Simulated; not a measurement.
# GdOF: which moments are parallel?

GdOF (space group R3̄m, No. 166). Collinear spins, PBEsol+U. Red arrows stand for moments up, blue ones for moments down; the arrows' direction in space is only a way to draw them. Other atoms are drawn small. Thin lines mark a cell that repeats in the calculation.

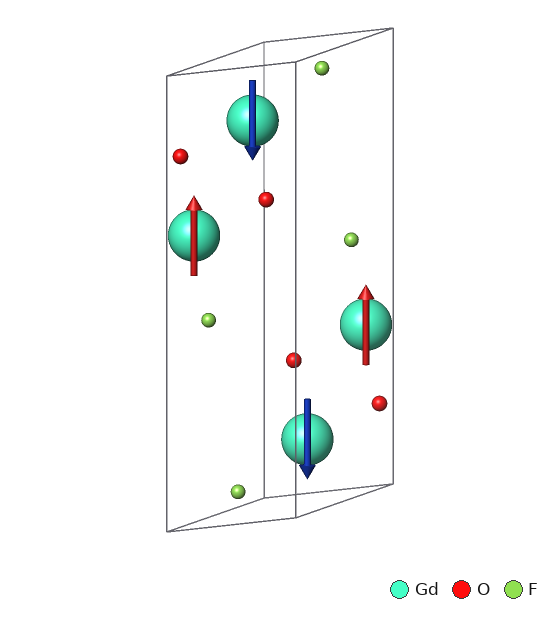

The Gd atoms carry 6.86 μB each, as the program attributes them to the atoms. Counted once each, as many moments point up as down, so the order is antiferromagnetic. Seen from any one Gd atom, all three Gd at 3.64 Å are antiparallel; all six Gd at 3.86 Å are parallel; all three Gd at 4.18 Å are parallel. Whether this order is the lowest in energy takes runs of other orders to tell.

Measured cost: 17 s on 4 threads of Intel Xeon Platinum 8488C (Sapphire Rapids), shared host (SCF, PBEsol+U, spin-polarised, GdOF, 12 atoms, k-mesh 4×8×8, cutoff 420 eV).
